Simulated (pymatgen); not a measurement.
# Li₃FeF₆ seen with X-rays and with neutrons

Li₃FeF₆, trigonal, space group R3̄ (No. 148), a = 8.419 Å and c = 9.993 Å (computed by DFT). Both patterns were computed from this one structure by kinematic theory, for X-rays of 0.1173 Å and neutrons of 2.52 Å (nuclear scattering alone). The axis Q = 4π sin θ/λ doesn’t depend on the wavelength, so lines of the same planes stand at the same place.

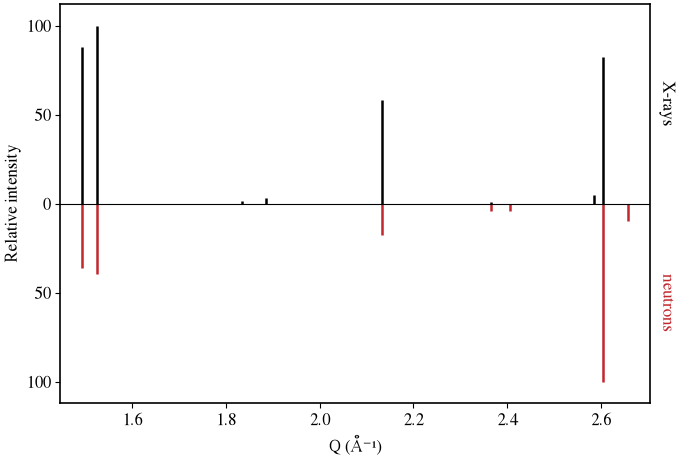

In the range that both cover, (012) (d = 4.121 Å) is the strongest line with X-rays and (32̄2) (d = 2.413 Å) with neutrons. (012) goes from 100 % with X-rays to 40 % with neutrons. X-rays scatter from electrons, so Fe with 26 of them outweighs Li with 3, and the atoms' scattering falls off towards high Q. Neutrons scatter from nuclei, without such a fall-off, and with scattering lengths that have nothing to do with the number of electrons: 9.4 fm for Fe, 5.7 fm for F and −1.9 fm for Li. The negative sign of Li means a phase opposite to that of the other nuclei. The X-ray pattern was computed with B factors of 0.3 to 0.6 Å², the neutron pattern with the atoms at rest. Both patterns are scaled to their strongest line in the range shown; lines under about 0.5 % are missing. The structure is taken as given: this run doesn't tell whether it is the form that the compound takes at room conditions.

Measured cost of the runs behind these results (pymatgen, Li3FeF6), all on 1 thread of Arm Neoverse V2, shared host:

| run | wall time |
| --- | --- |
| X-ray powder pattern | 1.2 s |
| neutron powder pattern | 1.2 s |
